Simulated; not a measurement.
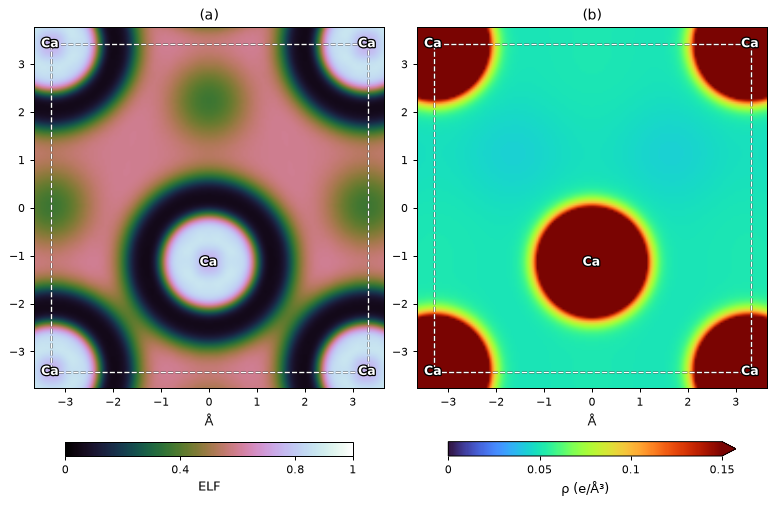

Ca. (a) ELF; (b) valence pseudo-density on the (110) plane of the conventional cell.

Space group P6₃/mmc.

Method: DFT, PBE, PAW with the program's default frozen-core files, scalar-relativistic.

Core electrons are frozen (PAW), and the valence fields are smoothed inside the atomic spheres.

Describe what can be read from this map.

Atoms in the plane: Ca. Ca–Ca (4.02 Å): the density is about 0.05 e/Å³ at the midpoint; the ELF is about 0.40 at the midpoint; no localised pair shows between them. Between the atoms the lowest density in this plane is 0.04 e/Å³. The features right at Ca lie inside the PAW spheres, where the map follows smoothed inner orbitals and isn't to be read closely.

Metal or insulator at this level of theory?

It is metallic or semimetallic at this level of theory: no gap opens.

Timing: the run behind this (2 atoms in its input) took 2.6 s of wall time on one thread of Intel Xeon 6975P-C (Granite Rapids), with a peak memory of 0.43 GiB. The host was shared with other jobs. The program was a development build.
